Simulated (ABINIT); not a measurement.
# Cs2AgSbBr6 (Fm-3m): bands and cutoff in G0W0 with ABINIT

Aim: raise bands and screening cutoff together for Cs2AgSbBr6 (Fm-3m) and follow gap and time.

Method: PBEsol and many-body steps on it, plane waves, in ABINIT 10.8.3.

## Step 1: Set-up

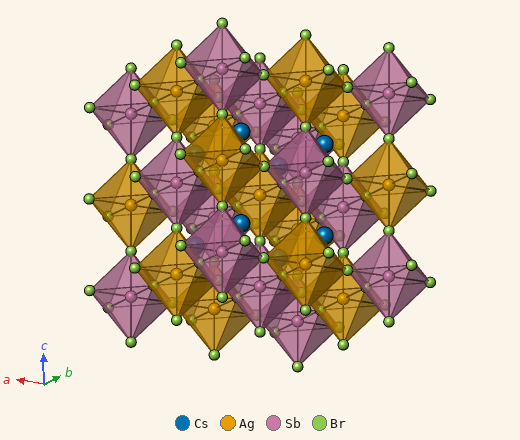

Start, viewed from a free direction; caesium blue, silver orange, antimony pink, bromine green. This picture shows the conventional cell, with its axes. Some periodic images of atoms are drawn too.

The cell and positions are those that the Materials Project relaxed with its own functionals (PBE, PBE+U or r2SCAN), kept fixed. Spin-orbit coupling is left out unless a step names it.

## Step 2: Empty states on the mesh, 2×2×2 mesh, 362 bands

This step: ABINIT 10.8.3; DFT, PBEsol, plane waves, norm-conserving pseudopotentials.

The sums over transitions need many empty states on a uniform mesh; this step solves for them.

run.abi

```
acell 3*1.0 Angstrom
rprim 
  0.000000000000 5.689253000000 5.689253000000
  5.689253000000 0.000000000000 5.689253000000
  5.689253000000 5.689253000000 0.000000000000
ntypat 4
znucl 55 47 51 35
natom 10
typat 1 1 2 3 4 4 4 4 4 4
xred 
  0.750000000000 0.750000000000 0.750000000000
  0.250000000000 0.250000000000 0.250000000000
  0.500000000000 0.500000000000 0.500000000000
  0.000000000000 0.000000000000 0.000000000000
  0.751554000000 0.248446000000 0.248446000000
  0.248446000000 0.248446000000 0.751554000000
  0.248446000000 0.751554000000 0.751554000000
  0.248446000000 0.751554000000 0.248446000000
  0.751554000000 0.248446000000 0.751554000000
  0.751554000000 0.751554000000 0.248446000000
pp_dirpath "pseudos"
pseudos "Cs.upf, Ag.upf, Sb.upf, Br.upf"
ecut 40
ngkpt 2 2 2
nshiftk 1
shiftk 0 0 0
kptopt 1
chksymbreak 0
iscf -2
irdden 1
istwfk *1
nband 362
nbdbuf 32
tolwfr 1e-09
nstep 60
prtvol 0
indata_prefix "in"
outdata_prefix "out"
tmpdata_prefix "tmp"
```

The run is started by

```
$ OMP_NUM_THREADS=2 mpirun -n 3 abinit run.abi > log
```

Numbers of over 12 decimals in the logs are rounded to 6 here.

What it wrote:

```text
.Version 10.8.3 of ABINIT. v10.8.2 released Aug 2026.

 Symmetries : space group Fm -3 m (#225); Bravais cF (face-center cubic)
[... echo of the input left out ...]
== DATASET  1 ==================================================================
-   mpi_nproc: 3, omp_nthreads: 2 (-1 if OMP is not activated)

--- !DatasetInfo
iteration_state: {dtset: 1, }
dimensions: {natom: 10, nkpt: 3, mband: 362, nsppol: 1, nspinor: 1, nspden: 1, mpw: 30155, }
cutoff_energies: {ecut:  40.0, pawecutdg:  -1.0, }
[...]
1.61688    1.61905    1.61908    1.61914    1.62214    1.62216    1.63405    1.63417
   1.63478    1.64807    1.64862    1.65009    1.65198    1.65262    1.65501    1.66379
   1.66582    1.66758
 prteigrs : prtvol=0 or 1, do not print more k-points.

== END DATASET(S) ==============================================================
================================================================================

 -outvars: echo values of variables after computation  --------
            nband         362
             nkpt           3
          spgroup         225
 [... the other variables as echoed above ...]

 Calculation completed.
```

It took 12 min on 3 MPI ranks of Arm Neoverse V1, shared host; peak memory 1.3 GiB; 57 min of CPU time.

This step gave:

```
gap                                                           : 0.8123 eV
k of the valence top                                          : 0.5, 0.5, 0
k of the conduction bottom                                    : 0.5, 0, 0
least direct gap                                              : 1.981 eV
k points computed                                             : 3
lowest point of the top converged band, above the valence top : 38.86 eV
```

On this mesh the gap is 0.812 eV.

The density comes from a self-consistent run that is not shown.

## Step 3: Screening, 2×2×2 mesh, 112 bands, screening to 62.6 eV

The RPA dielectric matrix is built and inverted for each q.

This step: RPA screening on PBEsol, plane waves, norm-conserving pseudopotentials.

run.abi, as its differences from that of step 2:

```diff
@@ -28,10 +28,11 @@
 chksymbreak 0
-iscf -2
-irdden 1
 istwfk *1
-nband 362
-nbdbuf 32
-tolwfr 1e-09
-nstep 60
-prtvol 0
+occopt 1
+irdwfk 1
+optdriver 3
+nband 112
+ecuteps 2.3
+inclvkb 2
+awtr 1
+symchi 1
 indata_prefix "in"
```

The run is started by

```
$ OMP_NUM_THREADS=1 mpirun -n 8 abinit run.abi > log
```

What it wrote:

```text
.Version 10.8.3 of ABINIT. v10.8.2 released Aug 2026.

 Symmetries : space group Fm -3 m (#225); Bravais cF (face-center cubic)
[... echo of the input left out ...]
== DATASET  1 ==================================================================
-   mpi_nproc: 8, omp_nthreads: 1 (-1 if OMP is not activated)

--- !DatasetInfo
iteration_state: {dtset: 1, }
dimensions: {natom: 10, nkpt: 3, mband: 112, nsppol: 1, nspinor: 1, nspden: 1, mpw: 30155, }
cutoff_energies: {ecut:  40.0, pawecutdg:  -1.0, }
electrons: {nelect:   1.62000000E+02, charge:   0.00000000E+00, occopt:   1.00000000E+00, tsmear:   1.00000000E-02, }

 SCREENING: Calculation of the susceptibility and dielectric matrices

 Based on a program developped by R.W. Godby, V. Olevano, G. Onida, and L. Reining.
 Incorporated in ABINIT by V. Olevano, G.-M. Rignanese, and M. Torrent.
.Using double precision arithmetic ; gwpc =  8

[... cell and pseudopotentials left out ...]
--------------------------------------------------------------------------------

 ==== K-mesh for the wavefunctions ====
 Number of points in the irreducible wedge :     3
[... list of points left out ...]
 Together with 48 symmetry operations and time-reversal symmetry
 yields     8 points in the full Brillouin Zone.

 ==== Q-mesh for the screening function ====
 Number of points in the irreducible wedge :     3
[... list of points left out ...]
 Together with 48 symmetry operations and time-reversal symmetry
 yields     8 points in the full Brillouin Zone.

 setmesh: FFT mesh size selected  =    54x   54x   54
          total number of points  =       157464

 vcoul_init : cutoff-mode = AUXILIARY_FUNCTION
 q-points for optical limit:   1
     1)      0.000010    0.000020    0.000030

- screening: taking advantage of time-reversal symmetry
- Maximum band index for partially occupied states nbvw = 81
- Remaining bands to be divided among processors   nbcw = 31
- Number of bands treated by each node ~3

 Number of electrons calculated from density =  162.0000; Expected =  162.0000
 average of density, n =  0.065181
 r_s =    1.5415
 omega_plasma =   24.6273 [eV]

 calculating chi0 at frequencies [eV] :
  1    0.000000E+00    0.000000E+00
  2    0.000000E+00    2.462731E+01

--------------------------------------------------------------------------------
  q-point number  1        q = ( 0.000000, 0.000000, 0.000000) [r.l.u.]
--------------------------------------------------------------------------------
[... chi0 elements left out ...]
 For q-point:  0.000010 0.000020 0.000030
  dielectric constant =   6.4228
  dielectric constant without local fields =   7.4959

  Average fulfillment of the sum rule on Im[epsilon] for q-point    1 :     13.33  [%]
[... wings left out ...]
  q-point number  2        q = ( 0.500000, 0.000000, 0.000000) [r.l.u.]
--------------------------------------------------------------------------------
[... chi0 elements left out ...]
  Average fulfillment of the sum rule on Im[epsilon] for q-point    2 :     18.09  [%]

 [... 1 further q-points ...]
```

It took 70 s on 8 MPI ranks; peak memory 11 GiB; 9.4 min of CPU time.

This step gave:

- ε∞ with local fields, on this mesh, along the program's q direction: 6.423
- the same without local fields: 7.496
- plasma frequency: 24.63 eV
- plane waves in the screening matrix: 411

Local fields lower ε∞ by 14 %. On a Γ-centred mesh this coarse the value itself is usually too large, while a short band sum pulls it down.

## Step 4: 112 bands, 62.6 eV

The self-energy is evaluated for the states that the input lists, and the levels follow from it, in one-shot runs by the linearised quasiparticle equation.

This step: G0W0 on PBEsol, plane waves, norm-conserving pseudopotentials.

run.abi, as its differences from that of step 3:

```diff
@@ -31,8 +31,19 @@
 irdwfk 1
-optdriver 3
+optdriver 4
 nband 112
+gwcalctyp 0
+ecutsigx 40
+symsigma 1
+nkptgw 3
+kptgw 
+  0.5000000000 0.5000000000 0.0000000000
+  0.5000000000 0.0000000000 0.0000000000
+  0.0000000000 0.0000000000 0.0000000000
+bdgw 
+  80 83
+  79 84
+  80 84
 ecuteps 2.3
-inclvkb 2
-awtr 1
-symchi 1
+irdscr 1
+ppmodel 1
 indata_prefix "in"
```

What it wrote:

```text
.Version 10.8.3 of ABINIT. v10.8.2 released Aug 2026.

 Symmetries : space group Fm -3 m (#225); Bravais cF (face-center cubic)
[... echo of the input left out ...]
== DATASET  1 ==================================================================
-   mpi_nproc: 8, omp_nthreads: 1 (-1 if OMP is not activated)

--- !DatasetInfo
iteration_state: {dtset: 1, }
dimensions: {natom: 10, nkpt: 3, mband: 112, nsppol: 1, nspinor: 1, nspden: 1, mpw: 30155, }
cutoff_energies: {ecut:  40.0, pawecutdg:  -1.0, }
electrons: {nelect:   1.62000000E+02, charge:   0.00000000E+00, occopt:   1.00000000E+00, tsmear:   1.00000000E-02, }

 SIGMA: Calculation of the GW corrections

 Based on a program developped by R.W. Godby, V. Olevano, G. Onida, and L. Reining.
 Incorporated in ABINIT by V. Olevano, G.-M. Rignanese, and M. Torrent.
.Using double precision arithmetic ; gwpc =  8

[... cell and pseudopotentials left out ...]
--------------------------------------------------------------------------------

 ==== K-mesh for the wavefunctions ====
 Number of points in the irreducible wedge :     3
[... list of points left out ...]
 Together with 48 symmetry operations and time-reversal symmetry
 yields     8 points in the full Brillouin Zone.

 ==== Q-mesh for screening function ====
 Number of points in the irreducible wedge :     3
[... list of points left out ...]
 Together with 48 symmetry operations and time-reversal symmetry
 yields     8 points in the full Brillouin Zone.

 vcoul_init : cutoff-mode = AUXILIARY_FUNCTION
 q-points for optical limit:   1
     1)      0.000010    0.000020    0.000030
 setmesh: FFT mesh size selected  =    90x   90x   90
          total number of points  =       729000

 Number of electrons calculated from density =  162.0000; Expected =  162.0000
 average of density, n =  0.065181
 r_s =    1.5415
 omega_plasma =   24.6273 [eV]

 === KS Band Gaps ===
  >>>> For spin  1
   Minimum direct gap =   1.9811 [eV], located at k-point      :   0.5000  0.0000  0.0000
   Fundamental gap    =   0.8120 [eV], Top of valence bands at :   0.5000  0.5000  0.0000
                                       Bottom of conduction at :   0.5000  0.0000  0.0000
 SIGMA fundamental parameters:
 PLASMON POLE MODEL  1
 number of plane-waves for SigmaX                30155
 number of plane-waves for SigmaC and W            411
 number of plane-waves for wavefunctions         30155
 number of bands                                   112
 number of independent spin polarizations            1
 number of spinorial components                      1
 number of k-points in IBZ                           3
 number of q-points in IBZ                           3
 number of symmetry operations                      48
 number of k-points in BZ                            8
 number of q-points in BZ                            8
 number of frequencies for dSigma/dE                 9
 frequency step for dSigma/dE [eV]                0.25
 number of omega for Sigma on real axis              0
 max omega for Sigma on real axis  [eV]           0.00
 zcut for avoiding poles [eV]                     0.10

 EPSILON^-1 parameters (SCR file):
 dimension of the eps^-1 matrix on file            411
 dimension of the eps^-1 matrix used               411
 number of plane-waves for wavefunctions         30155
 number of bands                                   112
 number of q-points in IBZ                           3
 number of frequencies                               2
 number of real frequencies                          1
 number of imag frequencies                          1

 matrix elements of self-energy operator (all in [eV])

 Perturbative Calculation

--- !SelfEnergy_ee
iteration_state: {dtset: 1, }
kpoint     : [   0.500,    0.500,    0.000, ]
spin       : 1
KS_gap     :    2.314
QP_gap     :    4.326
Delta_QP_KS:    2.012
data: !SigmaeeData |
     Band     E0 <VxcDFT>   SigX SigC(E0)      Z dSigC/dE  Sig(E)    E-E0       E
       80   1.001 -19.461 -23.997   3.590   0.761  -0.314 -20.180  -0.720   0.282
       81   1.963 -18.089 -21.343   2.742   0.786  -0.272 -18.491  -0.403   1.561
       82   4.278 -13.163  -9.561  -1.593   0.801  -0.248 -11.554   1.609   5.887
       83   4.278 -13.163  -9.561  -1.593   0.801  -0.248 -11.554   1.609   5.887

--- !SelfEnergy_ee
iteration_state: {dtset: 1, }
kpoint     : [   0.500,    0.000,    0.000, ]
spin       : 1
KS_gap     :    1.981
QP_gap     :    3.994
Delta_QP_KS:    2.012
data: !SigmaeeData |
     Band     E0 <VxcDFT>   SigX SigC(E0)      Z dSigC/dE  Sig(E)    E-E0       E
       79   0.599 -16.308 -20.991   3.568   0.771  -0.297 -17.168  -0.860  -0.261
       80   0.599 -16.308 -20.991   3.568   0.771  -0.297 -17.168  -0.860  -0.261
[...]
--- !SelfEnergy_ee
iteration_state: {dtset: 1, }
kpoint     : [   0.000,    0.000,    0.000, ]
spin       : 1
KS_gap     :    2.843
QP_gap     :    5.174
Delta_QP_KS:    2.330
data: !SigmaeeData |
     Band     E0 <VxcDFT>   SigX SigC(E0)      Z dSigC/dE  Sig(E)    E-E0       E
[...]
82   3.850 -12.395  -8.791  -1.610   0.809  -0.236 -10.782   1.613   5.463
       83   3.850 -12.395  -8.791  -1.610   0.809  -0.236 -10.782   1.613   5.463
       84   3.850 -12.395  -8.791  -1.610   0.809  -0.236 -10.782   1.613   5.463

 New Fermi energy :        1.115793E-01 Ha ,    3.036226E+00 eV

 === QP Band Gaps ===
  >>>> For spin  1
   Minimum direct gap =   3.9936 [eV], located at k-point      :   0.5000  0.0000  0.0000
   Fundamental gap    =   2.9512 [eV], Top of valence bands at :   0.5000  0.5000  0.0000
                                       Bottom of conduction at :   0.5000  0.0000  0.0000

== END DATASET(S) ==============================================================
================================================================================

 -outvars: echo values of variables after computation  --------
           etotal      0.0000000000E+00
            nband         112
             nkpt           3
          spgroup         225
 [... the other variables as echoed above ...]

 Calculation completed.
```

Wall time 26 s (8 MPI ranks); peak memory 8.4 GiB; 3.4 min of CPU time.

This step gave:

```yaml
g0w0_gap_on_the_points_computed: 2.951 eV
starting_gap_on_the_mesh: 0.8123 eV
k_of_the_valence_top: 0.5, 0.5, 0
k_of_the_conduction_bottom: 0.5, 0, 0
z_at_the_valence_top: 0.786
z_at_the_conduction_bottom: 0.811
least_direct_g0w0_gap_on_the_computed_points: 3.994 eV
```

The gap on the mesh goes from 0.81 eV to 2.95 eV, a correction of +2.14 eV.

## Step 5: Screening, 2×2×2 mesh, 182 bands, screening to 114.3 eV

This step: RPA screening on PBEsol, plane waves, norm-conserving pseudopotentials.

run.abi, as its differences from that of step 4:

```diff
@@ -31,19 +31,8 @@
 irdwfk 1
-optdriver 4
-nband 112
-gwcalctyp 0
-ecutsigx 40
-symsigma 1
-nkptgw 3
-kptgw 
-  0.5000000000 0.5000000000 0.0000000000
-  0.5000000000 0.0000000000 0.0000000000
-  0.0000000000 0.0000000000 0.0000000000
-bdgw 
-  80 83
-  79 84
-  80 84
-ecuteps 2.3
-irdscr 1
-ppmodel 1
+optdriver 3
+nband 182
+ecuteps 4.2
+inclvkb 2
+awtr 1
+symchi 1
 indata_prefix "in"
```

What it wrote:

```text
.Version 10.8.3 of ABINIT. v10.8.2 released Aug 2026.

 Symmetries : space group Fm -3 m (#225); Bravais cF (face-center cubic)
[... echo of the input left out ...]
== DATASET  1 ==================================================================
-   mpi_nproc: 8, omp_nthreads: 1 (-1 if OMP is not activated)

--- !DatasetInfo
iteration_state: {dtset: 1, }
dimensions: {natom: 10, nkpt: 3, mband: 182, nsppol: 1, nspinor: 1, nspden: 1, mpw: 30155, }
cutoff_energies: {ecut:  40.0, pawecutdg:  -1.0, }
electrons: {nelect:   1.62000000E+02, charge:   0.00000000E+00, occopt:   1.00000000E+00, tsmear:   1.00000000E-02, }

 SCREENING: Calculation of the susceptibility and dielectric matrices

 Based on a program developped by R.W. Godby, V. Olevano, G. Onida, and L. Reining.
 Incorporated in ABINIT by V. Olevano, G.-M. Rignanese, and M. Torrent.
.Using double precision arithmetic ; gwpc =  8

[... cell and pseudopotentials left out ...]
--------------------------------------------------------------------------------

 ==== K-mesh for the wavefunctions ====
 Number of points in the irreducible wedge :     3
[... list of points left out ...]
 Together with 48 symmetry operations and time-reversal symmetry
 yields     8 points in the full Brillouin Zone.

 ==== Q-mesh for the screening function ====
 Number of points in the irreducible wedge :     3
[... list of points left out ...]
 Together with 48 symmetry operations and time-reversal symmetry
 yields     8 points in the full Brillouin Zone.

 setmesh: FFT mesh size selected  =    60x   60x   60
          total number of points  =       216000

 vcoul_init : cutoff-mode = AUXILIARY_FUNCTION
 q-points for optical limit:   1
     1)      0.000010    0.000020    0.000030

- screening: taking advantage of time-reversal symmetry
- Maximum band index for partially occupied states nbvw = 81
- Remaining bands to be divided among processors   nbcw = 101
- Number of bands treated by each node ~12

 Number of electrons calculated from density =  162.0000; Expected =  162.0000
 average of density, n =  0.065181
 r_s =    1.5415
 omega_plasma =   24.6273 [eV]

 calculating chi0 at frequencies [eV] :
  1    0.000000E+00    0.000000E+00
  2    0.000000E+00    2.462731E+01

--------------------------------------------------------------------------------
  q-point number  1        q = ( 0.000000, 0.000000, 0.000000) [r.l.u.]
--------------------------------------------------------------------------------
[... chi0 elements left out ...]
 For q-point:  0.000010 0.000020 0.000030
  dielectric constant =   6.5491
  dielectric constant without local fields =   7.7710

  Average fulfillment of the sum rule on Im[epsilon] for q-point    1 :     28.31  [%]
[... wings left out ...]
  q-point number  2        q = ( 0.500000, 0.000000, 0.000000) [r.l.u.]
--------------------------------------------------------------------------------
[... chi0 elements left out ...]
  Average fulfillment of the sum rule on Im[epsilon] for q-point    2 :     32.39  [%]

 [... 1 further q-points ...]
```

It took 4 min on 8 MPI ranks; peak memory 15 GiB.

Numbers from this step:

* ε∞ with local fields, on this mesh, along the program's q direction: 6.549
* the same without local fields: 7.771
* plasma frequency: 24.63 eV
* plane waves in the screening matrix: 965

(Part 1 of 2 ends here.)

[Paths, hosts, dates, memory and timing lines, banners, echoed tables and standing remarks are left out of the program output.]

[Logs are printed without paths, hosts, clocks, repeated set-up lines and the standing remarks that a program may print on its own settings, such as how far it seeks lower states.]

[Runs of the session that timed out or met a known fault of the program may be left out.]

[Hosts, paths, dates, database ids (printed as entryN), source tags and the programs' standing remarks are cut or masked in the printed files.]

[G0W0 gaps are taken among the corrected bands and points alone; a level outside them can change the order at an edge.]

[Where the unnamed code stands beside ABINIT at settings called matched, ABINIT's density can come from a denser mesh and the files from another edition; pairs whose starting gaps differed by over 0.03 eV were left out, so agreement reads better than it is.]
